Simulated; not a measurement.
**BSiHO (triplet): PBE, BLYP, r2SCAN, B97M-V, PBE0, B3LYP over vertical spin and charge gaps, def2-QZVPP**

How well do these functionals follow the top wave-function level for BSiHO (triplet) over vertical spin and charge gaps?

Program: an electronic-structure code, Gaussian basis. Level of theory: def2-QZVPP, all electrons in the functionals. These are calculated values, not measurements.

To be run: PBE, BLYP, r2SCAN, B97M-V, PBE0, B3LYP, at charge 0, triplet; charge 0, singlet; charge 0, quintet; charge 1, doublet; charge 1, quartet.

2 further runs of the same task are left out: 2 set aside as unsound or not needed.

### 1 The geometry

The geometry is a PBE0/def2-TZVP stationary point (not a proven minimum).

4 atoms, charge 0, spin multiplicity 3.

Atoms are counted from 1 here; the program's logs count them from 0.

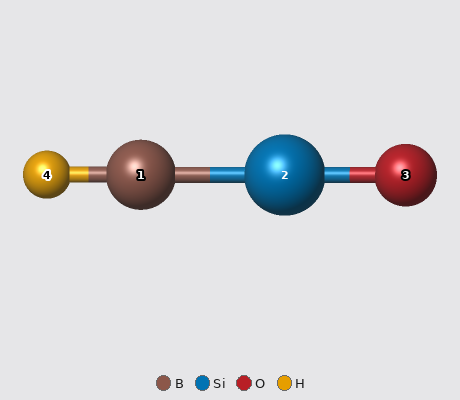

The structure; boron brown, silicon blue, oxygen red, hydrogen amber; atoms are numbered from 1 in the order of the file.

No dispersion term is added; B97M-V holds VV10 nonlocal correlation. B3LYP takes the VWN-RPA correlation.

The geometry shown and the zero of energy belong to the point charge 0, triplet. The yardstick, UCCSD(T), and other wave-function levels (R restricted, U unrestricted, valence and pair active spaces) come from earlier runs.

### 2 PBE, charge 0, triplet

Input file in.yaml:

```yaml
crystal:
  periodic: [false, false, false]
  atoms:
    - {symbol: B, position_ang: [0.000000, 0.000000, 0.984275]}
    - {symbol: Si, position_ang: [0.000000, 0.000000, -0.815325]}
    - {symbol: O, position_ang: [0.000000, 0.000000, -2.328425]}
    - {symbol: H, position_ang: [0.000000, 0.000000, 2.159475]}
basis:
  gaussian: {orbitals: "def2-QZVPP.json"}
magnetization: {spin_polarized: true, initial_magnetization: 2}
hamiltonian: {xc: {name: PBE}}
output: {orbitals: {seedname: orbitals}}
```

Command:

```
$ dft run in.yaml --threads 1 --pin off --events-out ev --progress --plain --max-ram 2393MiB
```

Log, cut to the lines that bear on the results:

```text
Functional definition: PBE
  name "PBE"
  cite "Perdew, Burke & Ernzerhof, Phys. Rev. Lett. 77, 3865 (1996) doi:10.1103/PhysRevLett.77.3865"
  parent pbe
[...]
790 factors; their error is unknown
[...]
mean field -10608.66390821 eV, -389.8612078160 hartree, gradient 1.1e-5 eV, S^2 2.007004; 0 other end points of the search recorded, 0 dependent functions left out
reference -10608.66395522 eV, -389.8612095436 hartree; 15, 13 occupied and 199, 201 virtual orbitals, 790 factors
Total energy: -10608.66395522 eV, -389.8612095436 hartree
```

It took 5.5 s on 1 thread of Arm Neoverse V1, shared host.

From the report: ⟨S²⟩ of the determinant 2.007 (pure triplet: 2.00).

### 3 PBE, charge 0, singlet

in.yaml: that of step 2 with these lines changed.

```diff
@@ -9,3 +9,3 @@
   gaussian: {orbitals: "def2-QZVPP.json"}
-magnetization: {spin_polarized: true, initial_magnetization: 2}
+magnetization: {spin_polarized: true, initial_magnetization: 0}
 hamiltonian: {xc: {name: PBE}}
```

Same command.

Log, cut to the lines that bear on the results:

```text
Functional definition: PBE
  name "PBE"
  cite "Perdew, Burke & Ernzerhof, Phys. Rev. Lett. 77, 3865 (1996) doi:10.1103/PhysRevLett.77.3865"
  parent pbe
[...]
790 factors; their error is unknown
[...]
mean field -10608.42786351 eV, -389.8525333333 hartree, gradient 2.6e-5 eV, S^2 1.005840; 8 other end points of the search recorded, 0 dependent functions left out
reference -10608.42790835 eV, -389.8525349810 hartree; 14, 14 occupied and 200, 200 virtual orbitals, 790 factors
Total energy: -10608.42790835 eV, -389.8525349810 hartree
```

It took 36 s on 1 thread of Arm Neoverse V1, shared host; peak memory 0.47 GiB.

From the report: ⟨S²⟩ of the determinant 1.006 (pure singlet: 0.00). The determinant is far from a pure spin state, so its energy mixes those of several spin states (harmless only where they are near-degenerate, as at dissociation).

From charge 0, triplet: +5.4 kcal/mol.

### 4 PBE, charge 0, quintet

in.yaml: that of step 3 with these lines changed.

```diff
@@ -9,3 +9,3 @@
   gaussian: {orbitals: "def2-QZVPP.json"}
-magnetization: {spin_polarized: true, initial_magnetization: 0}
+magnetization: {spin_polarized: true, initial_magnetization: 4}
 hamiltonian: {xc: {name: PBE}}
```

Same command.

Log, cut to the lines that bear on the results:

```text
Functional definition: PBE
  name "PBE"
  cite "Perdew, Burke & Ernzerhof, Phys. Rev. Lett. 77, 3865 (1996) doi:10.1103/PhysRevLett.77.3865"
  parent pbe
[...]
790 factors; their error is unknown
[...]
mean field -10603.55278782 eV, -389.6733776063 hartree, gradient 5.0e-6 eV, S^2 6.004525; 10 other end points of the search recorded, 0 dependent functions left out
reference -10603.55283729 eV, -389.6733794240 hartree; 16, 12 occupied and 198, 202 virtual orbitals, 790 factors
Total energy: -10603.55283729 eV, -389.6733794240 hartree
```

Wall time 32 s (1 thread of Arm Neoverse V1, shared host); peak memory 0.47 GiB.

From the report: ⟨S²⟩ of the determinant 6.005 (pure quintet: 6.00).

From charge 0, triplet: +117.9 kcal/mol.

### 5 PBE, charge 1, doublet

in.yaml: that of step 4 with these lines changed.

```diff
@@ -9,3 +9,4 @@
   gaussian: {orbitals: "def2-QZVPP.json"}
-magnetization: {spin_polarized: true, initial_magnetization: 4}
+total_charge: 1
+magnetization: {spin_polarized: true, initial_magnetization: 1}
 hamiltonian: {xc: {name: PBE}}
```

The command is unchanged.

Log, cut to the lines that bear on the results:

```text
Functional definition: PBE
  name "PBE"
  cite "Perdew, Burke & Ernzerhof, Phys. Rev. Lett. 77, 3865 (1996) doi:10.1103/PhysRevLett.77.3865"
  parent pbe
[...]
790 factors; their error is unknown
[...]
mean field -10599.29478401 eV, -389.5168988522 hartree, gradient 5.1e-5 eV, S^2 0.754824; 4 other end points of the search recorded, 0 dependent functions left out
reference -10599.29482589 eV, -389.5169003914 hartree; 14, 13 occupied and 200, 201 virtual orbitals, 790 factors
Total energy: -10599.29482589 eV, -389.5169003914 hartree
```

Wall time 17 s (1 thread of Arm Neoverse V1, shared host); peak memory 0.4 GiB.

From the report: ⟨S²⟩ of the determinant 0.755 (pure doublet: 0.75).

From charge 0, triplet: +216.1 kcal/mol.

### 6 PBE, charge 1, quartet

in.yaml: that of step 5 with these lines changed.

```diff
@@ -10,3 +10,3 @@
 total_charge: 1
-magnetization: {spin_polarized: true, initial_magnetization: 1}
+magnetization: {spin_polarized: true, initial_magnetization: 3}
 hamiltonian: {xc: {name: PBE}}
```

Launched as before.

Log, cut to the lines that bear on the results:

```text
Functional definition: PBE
  name "PBE"
  cite "Perdew, Burke & Ernzerhof, Phys. Rev. Lett. 77, 3865 (1996) doi:10.1103/PhysRevLett.77.3865"
  parent pbe
[...]
790 factors; their error is unknown
[...]
mean field -10596.53250014 eV, -389.4153867923 hartree, gradient 5.3e-6 eV, S^2 3.760027; 13 other end points of the search recorded, 0 dependent functions left out
reference -10596.53254642 eV, -389.4153884933 hartree; 15, 12 occupied and 199, 202 virtual orbitals, 790 factors
Total energy: -10596.53254642 eV, -389.4153884933 hartree
```

It took 60 s on 1 thread of Arm Neoverse V1, shared host; peak memory 0.52 GiB.

From the report: ⟨S²⟩ of the determinant 3.760 (pure quartet: 3.75).

From charge 0, triplet: +279.8 kcal/mol.

### 7 BLYP, charge 0, triplet

in.yaml: that of step 6 with these lines changed.

```diff
@@ -9,5 +9,3 @@
   gaussian: {orbitals: "def2-QZVPP.json"}
-total_charge: 1
-magnetization: {spin_polarized: true, initial_magnetization: 3}
-hamiltonian: {xc: {name: PBE}}
-output: {orbitals: {seedname: orbitals}}
+magnetization: {spin_polarized: true, initial_magnetization: 2}
+hamiltonian: {xc: {name: BLYP}}
```

The command is unchanged.

Log, cut to the lines that bear on the results:

```text
Functional definition: BLYP
  name "BLYP"
  cite "Becke, Phys. Rev. A 38, 3098 (1988) doi:10.1103/PhysRevA.38.3098"
  cite "Lee, Yang & Parr, Phys. Rev. B 37, 785 (1988) doi:10.1103/PhysRevB.37.785"
[...]
790 factors; their error is unknown
[...]
mean field -10615.51463294 eV, -390.1129673064 hartree, gradient 2.0e-5 eV, S^2 2.005273; 0 other end points of the search recorded, 0 dependent functions left out
reference -10615.51493815 eV, -390.1129785226 hartree; 15, 13 occupied and 199, 201 virtual orbitals, 790 factors
Total energy: -10615.51493815 eV, -390.1129785226 hartree
```

Wall time 6.5 s (1 thread of Arm Neoverse V1, shared host).

From the report: ⟨S²⟩ of the determinant 2.005 (pure triplet: 2.00).

### 8 BLYP, charge 0, singlet

in.yaml: that of step 7 with these lines changed.

```diff
@@ -9,3 +9,3 @@
   gaussian: {orbitals: "def2-QZVPP.json"}
-magnetization: {spin_polarized: true, initial_magnetization: 2}
+magnetization: {spin_polarized: true, initial_magnetization: 0}
 hamiltonian: {xc: {name: BLYP}}
```

The command is unchanged.

Log, cut to the lines that bear on the results:

```text
Functional definition: BLYP
  name "BLYP"
  cite "Becke, Phys. Rev. A 38, 3098 (1988) doi:10.1103/PhysRevA.38.3098"
  cite "Lee, Yang & Parr, Phys. Rev. B 37, 785 (1988) doi:10.1103/PhysRevB.37.785"
[...]
790 factors; their error is unknown
[...]
mean field -10615.34519690 eV, -390.1067406466 hartree, gradient 2.2e-5 eV, S^2 1.004449; 10 other end points of the search recorded, 0 dependent functions left out
reference -10615.34550075 eV, -390.1067518128 hartree; 14, 14 occupied and 200, 200 virtual orbitals, 790 factors
Total energy: -10615.34550075 eV, -390.1067518128 hartree
```

Run time: 42 s. Hardware: 1 thread of Arm Neoverse V1, shared host; peak memory 0.47 GiB.

From the report: ⟨S²⟩ of the determinant 1.004 (pure singlet: 0.00). The determinant is far from a pure spin state, so its energy mixes those of several spin states (harmless only where they are near-degenerate, as at dissociation).

From charge 0, triplet: +3.9 kcal/mol.

### 9 BLYP, charge 0, quintet

in.yaml: that of step 8 with these lines changed.

```diff
@@ -9,3 +9,3 @@
   gaussian: {orbitals: "def2-QZVPP.json"}
-magnetization: {spin_polarized: true, initial_magnetization: 0}
+magnetization: {spin_polarized: true, initial_magnetization: 4}
 hamiltonian: {xc: {name: BLYP}}
```

Same command.

Log, cut to the lines that bear on the results:

```text
Functional definition: BLYP
  name "BLYP"
  cite "Becke, Phys. Rev. A 38, 3098 (1988) doi:10.1103/PhysRevA.38.3098"
  cite "Lee, Yang & Parr, Phys. Rev. B 37, 785 (1988) doi:10.1103/PhysRevB.37.785"
[...]
790 factors; their error is unknown
[...]
mean field -10610.33653610 eV, -389.9226757572 hartree, gradient 5.6e-6 eV, S^2 6.003565; 10 other end points of the search recorded, 0 dependent functions left out
reference -10610.33684139 eV, -389.9226869765 hartree; 16, 12 occupied and 198, 202 virtual orbitals, 790 factors
Total energy: -10610.33684139 eV, -389.9226869765 hartree
```

Wall time 38 s (1 thread of Arm Neoverse V1, shared host); peak memory 0.51 GiB.

From the report: ⟨S²⟩ of the determinant 6.004 (pure quintet: 6.00).

From charge 0, triplet: +119.4 kcal/mol.

### 10 BLYP, charge 1, doublet

in.yaml: that of step 9 with these lines changed.

```diff
@@ -9,3 +9,4 @@
   gaussian: {orbitals: "def2-QZVPP.json"}
-magnetization: {spin_polarized: true, initial_magnetization: 4}
+total_charge: 1
+magnetization: {spin_polarized: true, initial_magnetization: 1}
 hamiltonian: {xc: {name: BLYP}}
```

Launched as before.

Log, cut to the lines that bear on the results:

```text
Functional definition: BLYP
  name "BLYP"
  cite "Becke, Phys. Rev. A 38, 3098 (1988) doi:10.1103/PhysRevA.38.3098"
  cite "Lee, Yang & Parr, Phys. Rev. B 37, 785 (1988) doi:10.1103/PhysRevB.37.785"
[...]
790 factors; their error is unknown
[...]
mean field -10606.42711500 eV, -389.7790071816 hartree, gradient 4.4e-5 eV, S^2 0.753234; 6 other end points of the search recorded, 0 dependent functions left out
reference -10606.42741226 eV, -389.7790181057 hartree; 14, 13 occupied and 200, 201 virtual orbitals, 790 factors
Total energy: -10606.42741226 eV, -389.7790181057 hartree
```

It took 18 s on 1 thread of Arm Neoverse V1, shared host; peak memory 0.4 GiB.

From the report: ⟨S²⟩ of the determinant 0.753 (pure doublet: 0.75).

From charge 0, triplet: +209.6 kcal/mol.

### 11 BLYP, charge 1, quartet

in.yaml: that of step 10 with these lines changed.

```diff
@@ -10,3 +10,3 @@
 total_charge: 1
-magnetization: {spin_polarized: true, initial_magnetization: 1}
+magnetization: {spin_polarized: true, initial_magnetization: 3}
 hamiltonian: {xc: {name: BLYP}}
```

Same command.

Log, cut to the lines that bear on the results:

```text
Functional definition: BLYP
  name "BLYP"
  cite "Becke, Phys. Rev. A 38, 3098 (1988) doi:10.1103/PhysRevA.38.3098"
  cite "Lee, Yang & Parr, Phys. Rev. B 37, 785 (1988) doi:10.1103/PhysRevB.37.785"
[...]
790 factors; their error is unknown
[...]
mean field -10603.50173706 eV, -389.6715015252 hartree, gradient 9.1e-6 eV, S^2 3.756922; 16 other end points of the search recorded, 0 dependent functions left out
reference -10603.50203092 eV, -389.6715123246 hartree; 15, 12 occupied and 199, 202 virtual orbitals, 790 factors
Total energy: -10603.50203092 eV, -389.6715123246 hartree
```

Wall time 72 s (1 thread of Arm Neoverse V1, shared host); peak memory 0.52 GiB.

From the report: ⟨S²⟩ of the determinant 3.757 (pure quartet: 3.75).

From charge 0, triplet: +277.0 kcal/mol.

### 12 r2SCAN, charge 0, triplet

in.yaml: that of step 11 with these lines changed.

```diff
@@ -9,4 +9,3 @@
   gaussian: {orbitals: "def2-QZVPP.json"}
-total_charge: 1
-magnetization: {spin_polarized: true, initial_magnetization: 3}
-hamiltonian: {xc: {name: BLYP}}
+magnetization: {spin_polarized: true, initial_magnetization: 2}
+hamiltonian: {xc: {name: r2SCAN}}
```

Same command.

Log, cut to the lines that bear on the results:

```text
Functional definition: r2SCAN
  name "r2SCAN"
  cite "Furness, Kaplan, Ning, Perdew & Sun, J. Phys. Chem. Lett. 11, 8208 (2020) doi:10.1021/acs.jpclett.0c02405"
  cite "Furness, Kaplan, Ning, Perdew & Sun, J. Phys. Chem. Lett. 11, 9248 (2020) doi:10.1021/acs.jpclett.0c03077"
  parent r2scan
[...]
790 factors; their error is unknown
[...]
mean field -10613.69891755 eV, -390.0462409964 hartree, gradient 8.6e-5 eV, S^2 2.014398; 0 other end points of the search recorded, 0 dependent functions left out
reference -10613.69893712 eV, -390.0462417155 hartree; 15, 13 occupied and 199, 201 virtual orbitals, 790 factors
Total energy: -10613.69893712 eV, -390.0462417155 hartree
```

Run time: 13 s. Hardware: 1 thread of Arm Neoverse V1, shared host; peak memory 0.41 GiB.

From the report: ⟨S²⟩ of the determinant 2.014 (pure triplet: 2.00).

### 13 r2SCAN, charge 0, singlet

in.yaml: that of step 12 with these lines changed.

```diff
@@ -9,3 +9,3 @@
   gaussian: {orbitals: "def2-QZVPP.json"}
-magnetization: {spin_polarized: true, initial_magnetization: 2}
+magnetization: {spin_polarized: true, initial_magnetization: 0}
 hamiltonian: {xc: {name: r2SCAN}}
```

Launched as before.

Log, cut to the lines that bear on the results:

```text
Functional definition: r2SCAN
  name "r2SCAN"
  cite "Furness, Kaplan, Ning, Perdew & Sun, J. Phys. Chem. Lett. 11, 8208 (2020) doi:10.1021/acs.jpclett.0c02405"
  cite "Furness, Kaplan, Ning, Perdew & Sun, J. Phys. Chem. Lett. 11, 9248 (2020) doi:10.1021/acs.jpclett.0c03077"
  parent r2scan
[...]
790 factors; their error is unknown
[...]
mean field -10613.54204849 eV, -390.0404761647 hartree, gradient 1.4e-5 eV, S^2 1.012811; 9 other end points of the search recorded, 0 dependent functions left out
reference -10613.54206781 eV, -390.0404768750 hartree; 14, 14 occupied and 200, 200 virtual orbitals, 790 factors
Total energy: -10613.54206781 eV, -390.0404768750 hartree
```

It took 72 s on 1 thread of Arm Neoverse V1, shared host; peak memory 0.5 GiB.

From the report: ⟨S²⟩ of the determinant 1.013 (pure singlet: 0.00). The determinant is far from a pure spin state, so its energy mixes those of several spin states (harmless only where they are near-degenerate, as at dissociation).

From charge 0, triplet: +3.6 kcal/mol.

### 14 r2SCAN, charge 0, quintet

in.yaml: that of step 13 with these lines changed.

```diff
@@ -9,3 +9,3 @@
   gaussian: {orbitals: "def2-QZVPP.json"}
-magnetization: {spin_polarized: true, initial_magnetization: 0}
+magnetization: {spin_polarized: true, initial_magnetization: 4}
 hamiltonian: {xc: {name: r2SCAN}}
```

Launched as before.

Log, cut to the lines that bear on the results:

```text
Functional definition: r2SCAN
  name "r2SCAN"
  cite "Furness, Kaplan, Ning, Perdew & Sun, J. Phys. Chem. Lett. 11, 8208 (2020) doi:10.1021/acs.jpclett.0c02405"
  cite "Furness, Kaplan, Ning, Perdew & Sun, J. Phys. Chem. Lett. 11, 9248 (2020) doi:10.1021/acs.jpclett.0c03077"
  parent r2scan
[...]
790 factors; their error is unknown
[...]
mean field -10608.83982375 eV, -389.8676725928 hartree, gradient 3.0e-5 eV, S^2 6.009071; 5 other end points of the search recorded, 0 dependent functions left out
reference -10608.83984335 eV, -389.8676733131 hartree; 16, 12 occupied and 198, 202 virtual orbitals, 790 factors
Total energy: -10608.83984335 eV, -389.8676733131 hartree
```

It took 31 s on 1 thread of Arm Neoverse V1, shared host; peak memory 0.45 GiB.

From the report: ⟨S²⟩ of the determinant 6.009 (pure quintet: 6.00).

From charge 0, triplet: +112.1 kcal/mol.

### 15 r2SCAN, charge 1, doublet

in.yaml: that of step 14 with these lines changed.

```diff
@@ -9,3 +9,4 @@
   gaussian: {orbitals: "def2-QZVPP.json"}
-magnetization: {spin_polarized: true, initial_magnetization: 4}
+total_charge: 1
+magnetization: {spin_polarized: true, initial_magnetization: 1}
 hamiltonian: {xc: {name: r2SCAN}}
```

The command is unchanged.

Log, cut to the lines that bear on the results:

```text
Functional definition: r2SCAN
  name "r2SCAN"
  cite "Furness, Kaplan, Ning, Perdew & Sun, J. Phys. Chem. Lett. 11, 8208 (2020) doi:10.1021/acs.jpclett.0c02405"
  cite "Furness, Kaplan, Ning, Perdew & Sun, J. Phys. Chem. Lett. 11, 9248 (2020) doi:10.1021/acs.jpclett.0c03077"
  parent r2scan
[...]
790 factors; their error is unknown
[...]
mean field -10604.21278060 eV, -389.6976318935 hartree, gradient 5.3e-5 eV, S^2 0.757854; 3 other end points of the search recorded, 0 dependent functions left out
reference -10604.21279484 eV, -389.6976324168 hartree; 14, 13 occupied and 200, 201 virtual orbitals, 790 factors
Total energy: -10604.21279484 eV, -389.6976324168 hartree
```

Wall time 22 s (1 thread of Arm Neoverse V1, shared host); peak memory 0.41 GiB.

From the report: ⟨S²⟩ of the determinant 0.758 (pure doublet: 0.75).

From charge 0, triplet: +218.8 kcal/mol.

### 16 r2SCAN, charge 1, quartet

in.yaml: that of step 15 with these lines changed.

```diff
@@ -10,3 +10,3 @@
 total_charge: 1
-magnetization: {spin_polarized: true, initial_magnetization: 1}
+magnetization: {spin_polarized: true, initial_magnetization: 3}
 hamiltonian: {xc: {name: r2SCAN}}
```

The command is unchanged.

Log, cut to the lines that bear on the results:

```text
Functional definition: r2SCAN
  name "r2SCAN"
  cite "Furness, Kaplan, Ning, Perdew & Sun, J. Phys. Chem. Lett. 11, 8208 (2020) doi:10.1021/acs.jpclett.0c02405"
  cite "Furness, Kaplan, Ning, Perdew & Sun, J. Phys. Chem. Lett. 11, 9248 (2020) doi:10.1021/acs.jpclett.0c03077"
  parent r2scan
[...]
790 factors; their error is unknown
[...]
mean field -10601.77951451 eV, -389.6082110141 hartree, gradient 2.6e-5 eV, S^2 3.771418; 5 other end points of the search recorded, 0 dependent functions left out
reference -10601.77953152 eV, -389.6082116390 hartree; 15, 12 occupied and 199, 202 virtual orbitals, 790 factors
Total energy: -10601.77953152 eV, -389.6082116390 hartree
```

Wall time 40 s (1 thread of Arm Neoverse V1, shared host); peak memory 0.45 GiB.

From the report: ⟨S²⟩ of the determinant 3.771 (pure quartet: 3.75).

From charge 0, triplet: +274.9 kcal/mol.

### 17 B97M-V, charge 0, triplet

in.yaml: that of step 16 with these lines changed.

```diff
@@ -9,4 +9,3 @@
   gaussian: {orbitals: "def2-QZVPP.json"}
-total_charge: 1
-magnetization: {spin_polarized: true, initial_magnetization: 3}
-hamiltonian: {xc: {name: r2SCAN}}
+magnetization: {spin_polarized: true, initial_magnetization: 2}
+hamiltonian: {xc: {name: B97M-V}}
```

The command is unchanged.

Log, cut to the lines that bear on the results:

```text
Functional definition: B97M-V
  name "B97M-V"
  cite "Mardirossian & Head-Gordon, J. Chem. Phys. 142, 074111 (2015) doi:10.1063/1.4907719"
  cite "Becke, J. Chem. Phys. 107, 8554 (1997) doi:10.1063/1.475007"
  cite "Vydrov & Van Voorhis, J. Chem. Phys. 133, 244103 (2010) doi:10.1063/1.3521275"
  # Of w^i u^j: cxij and so on, Table III.
[...]
  gx(w, u) = cx00 + cx01*u + cx02*u^2 + (cx10 + cx11*u)*w
[...]
  gos(w, u) = cos00 + cos01*u + cos03*u^3 + cos10*w + cos32*w^3*u^2
[...]
      + integral(e_c_pw_mod_opposite_spin*gos(b97_w_opposite, b97_u_opposite)) + vv10(b, c)
790 factors; their error is unknown
[...]
mean field -10613.42358423 eV, -390.0361226835 hartree, gradient 8.1e-5 eV, S^2 2.009950; 0 other end points of the search recorded, 0 dependent functions left out
reference -10613.42365161 eV, -390.0361251596 hartree; 15, 13 occupied and 199, 201 virtual orbitals, 790 factors
Total energy: -10613.42365161 eV, -390.0361251596 hartree
```

It took 21 s on 1 thread of Arm Neoverse V1, shared host; peak memory 0.34 GiB.

From the report: ⟨S²⟩ of the determinant 2.010 (pure triplet: 2.00).

### 18 B97M-V, charge 0, singlet

in.yaml: that of step 17 with these lines changed.

```diff
@@ -9,3 +9,3 @@
   gaussian: {orbitals: "def2-QZVPP.json"}
-magnetization: {spin_polarized: true, initial_magnetization: 2}
+magnetization: {spin_polarized: true, initial_magnetization: 0}
 hamiltonian: {xc: {name: B97M-V}}
```

Launched as before.

Log, cut to the lines that bear on the results:

```text
Functional definition: B97M-V
  name "B97M-V"
  cite "Mardirossian & Head-Gordon, J. Chem. Phys. 142, 074111 (2015) doi:10.1063/1.4907719"
  cite "Becke, J. Chem. Phys. 107, 8554 (1997) doi:10.1063/1.475007"
  cite "Vydrov & Van Voorhis, J. Chem. Phys. 133, 244103 (2010) doi:10.1063/1.3521275"
  # Of w^i u^j: cxij and so on, Table III.
[...]
  gx(w, u) = cx00 + cx01*u + cx02*u^2 + (cx10 + cx11*u)*w
[...]
  gos(w, u) = cos00 + cos01*u + cos03*u^3 + cos10*w + cos32*w^3*u^2
[...]
      + integral(e_c_pw_mod_opposite_spin*gos(b97_w_opposite, b97_u_opposite)) + vv10(b, c)
790 factors; their error is unknown
[...]
mean field -10613.10747302 eV, -390.0245058107 hartree, gradient 4.3e-5 eV, S^2 1.005384; 8 other end points of the search recorded, 0 dependent functions left out
reference -10613.10753733 eV, -390.0245081743 hartree; 14, 14 occupied and 200, 200 virtual orbitals, 790 factors
Total energy: -10613.10753733 eV, -390.0245081743 hartree
```

Wall time 99 s (1 thread of Arm Neoverse V1, shared host); peak memory 0.59 GiB.

From the report: ⟨S²⟩ of the determinant 1.005 (pure singlet: 0.00). The determinant is far from a pure spin state, so its energy mixes those of several spin states (harmless only where they are near-degenerate, as at dissociation).

From charge 0, triplet: +7.3 kcal/mol.

(Continued in part 2 of 2.)
